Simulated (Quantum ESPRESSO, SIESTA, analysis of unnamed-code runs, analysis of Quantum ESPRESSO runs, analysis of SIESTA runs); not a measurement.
# Mg_Al in AlN (P6_3mc): how far do the levels depend on the basis, the k-points and the program? (SIESTA and Quantum ESPRESSO), part 4 of 4

We place the charge-transition levels of Mg_Al in AlN (P6_3mc) with atom-centred orbitals, then repeat the energies at other levels of method to see what holds. Model: a cell of 72 host atoms with 1 Al taken out and 1 Mg put in.

SIESTA and Quantum ESPRESSO ; SIESTA numerical-orbital DFT, PBEsol, DZP basis, PseudoDojo 0.4.1 potentials converted to PSML; charged supercells in a uniform background, point-charge correction with alignment at far sites.

So far. Step 4 (Corrections and levels): So at this level: (0/−1) at 0.23 eV (-0.01 without the correction), in a gap of 4.15 eV. Before or after the correction (0/−1) lies near a band edge or past it: the carrier may then sit in a band, where the correction doesn't apply, so this need not be the level of a bound state. Step 5 (SIESTA, PBEsol, DZP, 2×2×2): Against the first level the gap goes from 4.15 to 4.15 eV, and the level that moves most, (0/−1), from 0.23 to 0.25 eV.

## Step 6: Quantum ESPRESSO, plane waves, PBEsol, k = ¼

Level of this step: Quantum ESPRESSO plane-wave DFT, PBEsol, PseudoDojo 0.4.1 SR PBEsol standard potentials; single point of a defect supercell at fixed charge in a uniform background (Quantum ESPRESSO).

The same functional and the same PseudoDojo potentials in plane waves, on the same structures: what changes is the basis alone.

Contents of pw.in:

```
&CONTROL
  calculation = 'scf'
  prefix = 'pwscf'
  outdir = './tmp'
  pseudo_dir = './pseudo'
  tprnfor = .true.
  disk_io = 'low'
/
&SYSTEM
  ibrav = 0
  nat = 72
  ntyp = 3
  ecutwfc = 84
  nbnd = 152
  occupations = 'smearing'
  smearing = 'fd'
  degauss = 0.00073499
  tot_charge = -1
  nosym = .true.
/
&ELECTRONS
  conv_thr = 7d-08
  electron_maxstep = 100
  mixing_beta = 0.5
/
ATOMIC_SPECIES
Al    26.9815 Al.upf
N     14.0070 N.upf
Mg    24.3050 Mg.upf
CELL_PARAMETERS angstrom
   9.3670590000   -0.0000180000    0.0000000000
  -4.6835430000    8.1121020000    0.0000000000
   0.0000000000    0.0000000000   10.0108300000
ATOMIC_POSITIONS crystal
Al     0.2219945809    0.1114035543    0.2498976608
Al     0.1093289560    0.2228750289    0.4989761089
[... 8 atom lines left out ...]
N      0.2053322938    0.4368021625    0.4358720506
[... 21 atom lines left out ...]
Al     0.5556867514    0.4437253134    0.2498115541
Mg     0.4433939221    0.5557912094    0.4989104800
N      0.5620342130    0.4374941435    0.4357737570
[... 4 atom lines left out ...]
N      0.4441088046    0.5560212376    0.7045721484
[... 2 atom lines left out ...]
N      0.5624006448    0.7935678229    0.4356244188
[... 28 atom lines left out ...]
N      0.7776342499    0.8891840854    0.6905506337
K_POINTS crystal
1
0.25 0.25 0.25 1.0
```

Contents of pp_potential.in:

```
&INPUTPP
  prefix = 'pwscf'
  outdir = './tmp'
  filplot = 'potential.dat'
  plot_num = 11
/
&PLOT
  nfile = 1
  filepp(1) = 'potential.dat'
  iflag = 3
  output_format = 6
  fileout = 'potential.cube'
/
```

Run with:

```
> OMP_NUM_THREADS=1 pw.x -in pw.in > pw.out
> OMP_NUM_THREADS=1 pp.x -in pp_potential.in > pp_potential.out
```

Output:

```text
This program is part of the open-source Quantum ESPRESSO suite
     for quantum simulation of materials; please cite
         "P. Giannozzi et al., J. Phys.:Condens. Matter 21 395502 (2009);
         "P. Giannozzi et al., J. Phys.:Condens. Matter 29 465901 (2017);
         "P. Giannozzi et al., J. Chem. Phys. 152 154105 (2020);
          URL
     in publications or presentations arising from this work. More details at

     Subspace diagonalization in iterative solution of the eigenvalue problem:
     a serial algorithm will be used

     G-vector sticks info
     --------------------
     sticks:   dense  smooth     PW     G-vecs:    dense   smooth      PW
     Sum        7267    7267   1891               534153   534153   71163

     Using Slab Decomposition

     bravais-lattice index     =            0
     lattice parameter (alat)  =      17.7012  a.u.
     unit-cell volume          =    5133.3735 (a.u.)^3
     number of atoms/cell      =           72
     number of atomic types    =            3
     number of electrons       =       296.00
     number of Kohn-Sham states=          152
     kinetic-energy cutoff     =      84.0000  Ry
     charge density cutoff     =     336.0000  Ry
     scf convergence threshold =      7.0E-08
     mixing beta               =       0.5000
     number of iterations used =            8  plain     mixing
     Exchange-correlation= PBESOL
                           (   1   4  10   8   0   0   0)

     celldm(1)=  17.701176  celldm(2)=   0.000000  celldm(3)=   0.000000
     celldm(4)=   0.000000  celldm(5)=   0.000000  celldm(6)=   0.000000

     crystal axes: (cart. coord. in units of alat)
               a(1) = (   1.000000  -0.000002   0.000000 )
               a(2) = (  -0.500001   0.866024   0.000000 )
               a(3) = (   0.000000   0.000000   1.068727 )

     reciprocal axes: (cart. coord. in units 2 pi/alat)
               b(1) = (  1.000001  0.577353 -0.000000 )
               b(2) = (  0.000002  1.154703 -0.000000 )
               b(3) = ( -0.000000 -0.000000  0.935693 )

     PseudoPot. # 1 for Al read from file:
     Al.upf
     Pseudo is Norm-conserving + core correction, Zval =  3.0
     Generated using ONCVPSP code by D. R. Hamann
     Using radial grid of 1876 points,  6 beta functions with:
                l(1) =   0
                l(2) =   0
                l(3) =   1
                l(4) =   1
                l(5) =   2
                l(6) =   2

     PseudoPot. # 2 for N  read from file:
     N.upf
     Pseudo is Norm-conserving + core correction, Zval =  5.0
     Generated using ONCVPSP code by D. R. Hamann
     Using radial grid of 1058 points,  4 beta functions with:
[...]
PseudoPot. # 3 for Mg read from file:
     Mg.upf
     Pseudo is Norm-conserving, Zval = 10.0
     Generated using ONCVPSP code by D. R. Hamann
     Using radial grid of 1510 points,  4 beta functions with:
[...]
l(2) =   0
                l(3) =   1
                l(4) =   1

     atomic species   valence    mass     pseudopotential
     Al                3.00    26.98150     Al( 1.00)
     N                 5.00    14.00700     N ( 1.00)
     Mg               10.00    24.30500     Mg( 1.00)

     No symmetry found

   Cartesian axes

     site n.     atom                  positions (alat units)
         1        Al     tau(   1) = (   0.1662926   0.0964778   0.2670724  )
         2        Al     tau(   2) = (  -0.0021089   0.1930150   0.5332693  )
         3        N      tau(   3) = (   0.1655956   0.0964215   0.4706689  )
         4        N      tau(   4) = (  -0.0001129   0.1910310   0.2020647  )
         5        Al     tau(   5) = (   0.1660964   0.0969766   0.8005458  )
         6        Al     tau(   6) = (  -0.0006593   0.1921306   1.0684313  )
         7        N      tau(   7) = (   0.1660113   0.0964324   1.0041910  )
[...]
Davidson diagonalization with overlap
     ethr =  1.00E-02,  avg # of iterations =  2.0

     total energy              =   -1026.32549021 Ry
     estimated scf accuracy    <      19.80298384 Ry

     iteration #  2     ecut=    84.00 Ry     beta= 0.50
     Davidson diagonalization with overlap
     ethr =  6.69E-03,  avg # of iterations =  2.0

     total energy              =   -1032.16991514 Ry
     estimated scf accuracy    <       2.05878513 Ry

     iteration #  3     ecut=    84.00 Ry     beta= 0.50
     Davidson diagonalization with overlap
     ethr =  6.96E-04,  avg # of iterations =  2.0

     total energy              =   -1032.17741991 Ry
     estimated scf accuracy    <       0.31617390 Ry

     iteration #  4     ecut=    84.00 Ry     beta= 0.50
     Davidson diagonalization with overlap
     ethr =  1.07E-04,  avg # of iterations =  5.0

     total energy              =   -1032.32652970 Ry
     estimated scf accuracy    <       0.54726448 Ry

     iteration #  5     ecut=    84.00 Ry     beta= 0.50
     Davidson diagonalization with overlap
     ethr =  1.07E-04,  avg # of iterations =  2.0

     total energy              =   -1032.35869468 Ry
     estimated scf accuracy    <       0.07227139 Ry

     iteration #  6     ecut=    84.00 Ry     beta= 0.50
     Davidson diagonalization with overlap
     c_bands:  3 eigenvalues not converged
     ethr =  2.44E-05,  avg # of iterations = 20.0

     total energy              =   -1032.36112633 Ry
     estimated scf accuracy    <       0.01933572 Ry

[...]
c_bands:  1 eigenvalues not converged
[...]
total energy              =   -1032.36506936 Ry
[...]
iteration # 11     ecut=    84.00 Ry     beta= 0.50
     Davidson diagonalization with overlap
     ethr =  5.87E-10,  avg # of iterations =  4.0

     total energy              =   -1032.36506948 Ry
     estimated scf accuracy    <       0.00000110 Ry

     iteration # 12     ecut=    84.00 Ry     beta= 0.50
     Davidson diagonalization with overlap
     ethr =  3.70E-10,  avg # of iterations =  2.0

     total energy              =   -1032.36506940 Ry
     estimated scf accuracy    <       0.00000040 Ry

     iteration # 13     ecut=    84.00 Ry     beta= 0.50
     Davidson diagonalization with overlap
     ethr =  1.36E-10,  avg # of iterations =  3.0

     End of self-consistent calculation

          k = 0.2500 0.4330 0.2339 ( 66754 PWs)   bands (ev):

   -64.7673 -31.7870 -31.7787 -31.7751  -7.8893  -7.5975  -7.5126  -7.4214
    -7.1728  -7.0349  -6.7412  -6.7223  -6.6655  -6.4857  -6.4103  -6.3903
    -6.3400  -6.3059  -6.2460  -6.1833  -6.0717  -6.0498  -6.0309  -5.9967
    -5.9541  -5.9108  -5.8829  -5.8630  -5.8346  -5.7639  -5.7059  -5.6801
    -5.6739  -5.5780  -5.5730  -5.5457  -5.4281  -5.2499  -5.2149  -5.1872
     1.2656   1.2812   1.3793   1.4370   1.4668   1.4861   1.6307   1.6781
[...]
5.9602   5.9866   6.0190   6.0394   6.0460   6.0700   6.0874   6.1145
     6.1280   6.1649   6.2149   6.2829   6.3182   6.4019   6.4989   6.5157
     6.5362   6.6778   6.9397   6.9633  12.0090  12.0450  12.1589  12.3075

     the Fermi energy is     7.5778 ev

!    total energy              =   -1032.36506948 Ry
     estimated scf accuracy    <       0.00000002 Ry
     smearing contrib. (-TS)   =       0.00000000 Ry
     internal energy E=F+TS    =   -1032.36506948 Ry

     The total energy is F=E-TS. E is the sum of the following terms:
     one-electron contribution =    -148.28554703 Ry
     hartree contribution      =     255.18036616 Ry
     xc contribution           =    -316.61066085 Ry
     ewald contribution        =    -822.64922776 Ry

     convergence has been achieved in  13 iterations

     Forces acting on atoms (cartesian axes, Ry/au):

     atom    1 type  1   force =    -0.00017171   -0.00004832   -0.00006889
     atom    2 type  1   force =     0.00028160    0.00206657   -0.00064343
     atom    3 type  2   force =     0.00026527   -0.00011908    0.00045720
     atom    4 type  2   force =     0.00016466    0.00000198    0.00043958
     atom    5 type  1   force =    -0.00016714   -0.00008453   -0.00060479
     atom    6 type  1   force =    -0.00014921    0.00028691   -0.00025411
[...]
atom   70 type  1   force =    -0.00056231   -0.00009264   -0.00035289
     atom   71 type  2   force =    -0.00005725    0.00040889    0.00048478
     atom   72 type  2   force =     0.00014417    0.00000033    0.00056910

     Total force =     0.011484     Total SCF correction =     0.000044

=------------------------------------------------------------------------------=
   JOB DONE.
=------------------------------------------------------------------------------=
```

On the kept structures the largest force at this level is 0.16 eV/Å, so they are not at rest here, and a relaxation would lower the states by unlike amounts.

By state, in eV; the first energy still holds the atoms taken out or put in:

| charge | moment (μB) | energy over the host, electrons at the valence top | point-charge term | potential shift at far sites | its spread | correction |
| --- | --- | --- | --- | --- | --- | --- |
| −1 | 0 | -1547.15 | 0.266 | 0.009 | 0.019 | 0.257 |
| 0 | 1 | -1547.14 | 0.000 | - | - | 0.000 |

Against the first level the gap goes from 4.15 to 4.02 eV, and the level that moves most, (0/−1), from 0.23 to 0.25 eV; counted from the conduction bottom it moves by 0.15 eV, so it follows the valence band more closely, by this count alone (no common zero is set between the two levels of method).

## Step 7: Side by side

Gap and levels in eV, each above its own valence top:

| level of method | gap | (0/−1) | runs |
| --- | --- | --- | --- |
| SIESTA, PBEsol, DZP, k = ¼ | 4.15 | 0.23 | relaxations |
| SIESTA, PBEsol, DZP, 2×2×2 | 4.15 | 0.25 | single points |
| Quantum ESPRESSO, plane waves, PBEsol, k = ¼ | 4.02 | 0.25 | single points |

Formation energies in eV with the Fermi level at the valence top and the elements as references, each run at its own level:

| level of method | 0 | −1 |
| --- | --- | --- |
| SIESTA, PBEsol, DZP, k = ¼ | 3.66 | 3.89 |
| SIESTA, PBEsol, DZP, 2×2×2 | 3.62 | 3.87 |

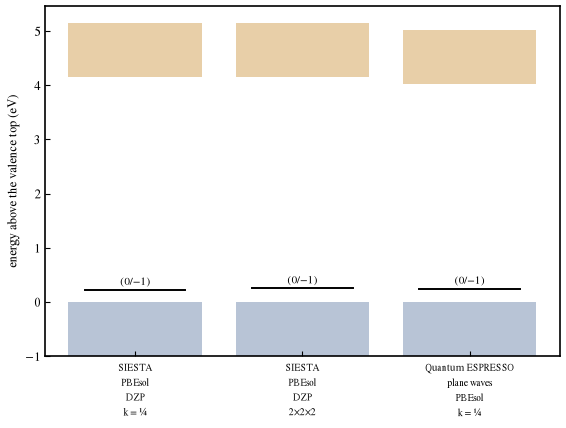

Transition levels between the valence band (below) and the conduction band (above), by level of method.

## Step 8: What came out

| Item | Value |
| --- | --- |
| gap of the host (SIESTA, PBEsol) | 4.15 eV |
| largest difference in a level, orbitals against plane waves | 0.02 eV |
| difference in the gap, orbitals less plane waves | 0.13 eV |
| level (0/minus 1), SIESTA, PBEsol, DZP, k = ¼ | 0.23 eV above the valence top, near a band edge before or after the correction |
| level (0/minus 1), SIESTA, PBEsol, DZP, 2×2×2 | 0.25 eV above the valence top, near a band edge before or after the correction |

At the level trusted most (SIESTA, PBEsol, DZP, 2×2×2) the charge changes at 0.25 eV (0/−1) above the valence top, in a gap of 4.15 eV. Without the point-charge correction (0/−1) would lie near a band edge or past it, so the depth rests on a correction that holds for a bound carrier alone. At charge 0, 65 % of the majority spin on the atoms lies within 4 Å of the centre, against 39 % for an even spread over the atoms of the kind that holds most of it, between a bound and a band state. Orbitals and plane waves agree on the levels within 0.02 eV ((0/−1) differs most) and on the gap within 0.13 eV, so the orbital basis serves for these levels. The formation energy turns negative for some Fermi levels (Al-rich), which would push the Fermi level away from there. The formation energy turns negative for some Fermi levels (N-rich), which would push the Fermi level away from there. Only the charges −1 and 0 were placed; others may be stable too. Compounds of Mg with the host's elements are not counted; they lower the chemical potential of the dopant and raise these formation energies. What this leaves open: PBEsol makes the gap too small and tends to spread out bound carriers; where a gas molecule sets a chemical potential or the host's formation energy, its binding is uncorrected.

[Logs are printed without paths, hosts, clocks, repeated set-up lines and the standing remarks that a program may print on its own settings, such as how far it seeks lower states.]

[Hosts, paths, dates, database ids (printed as entryN), source tags and the programs' standing remarks are cut or masked in the printed files.]

[For some hosts the program warned that the k-mesh of the response run may be too coarse for force constants and the static dielectric constant; such warnings are not shown here.]

[Charge tables in the logs are Mulliken or Hirshfeld populations, whose sizes and signs can differ; where basis functions stand at a vacancy, SIESTA counts their charge against the missing atom's valence.]

[In relaxation paths of CP2K, step 0 can be the structure after the first move, since the trajectory file begins there, and the last row can be the final structure solved once more.]

[This study's Quantum ESPRESSO runs used version 7.5.]
